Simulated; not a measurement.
# Phonon dispersion of Nb

Nb, cubic, space group Im3̄m (No. 229), with a = 3.309 Å. The phonons were computed with PBE by linear response on a 6 × 6 × 6 mesh of wavevectors (a plane-wave cutoff of 420 eV and 18 × 18 × 18 k-points), at the computed lattice constants. The density of states beside it is slightly smoothed.

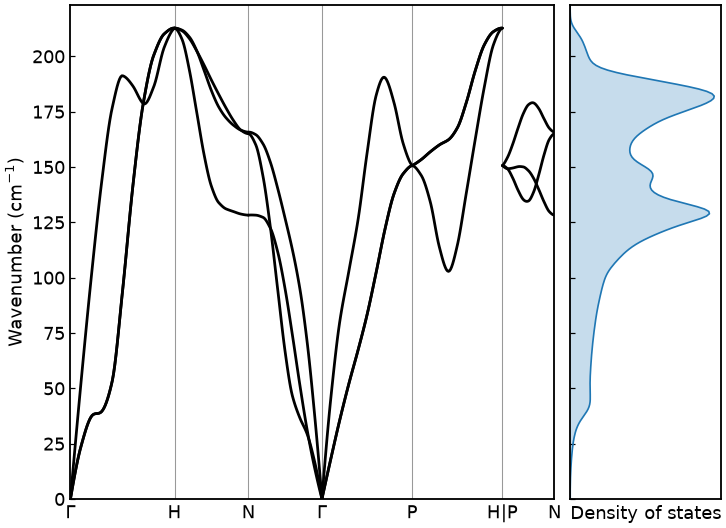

There is one atom in the primitive cell, so all three branches are acoustic. On the lines shown the spectrum ends at 213 cm⁻¹, at H. Half of the modes lie below 141 cm⁻¹. Along Γ–P, for example, the two lowest branches coincide: they are the transverse acoustic pair, which reaches 151 cm⁻¹ at P.

Run time: 15 min on 4 threads of Arm Neoverse V1, shared host (DFPT phonons and electron-phonon coupling, PBE, Nb, 1 atom, k-mesh 18×18×18, cutoff 420 eV, q-mesh 6×6×6, dense mesh 24×24×24).
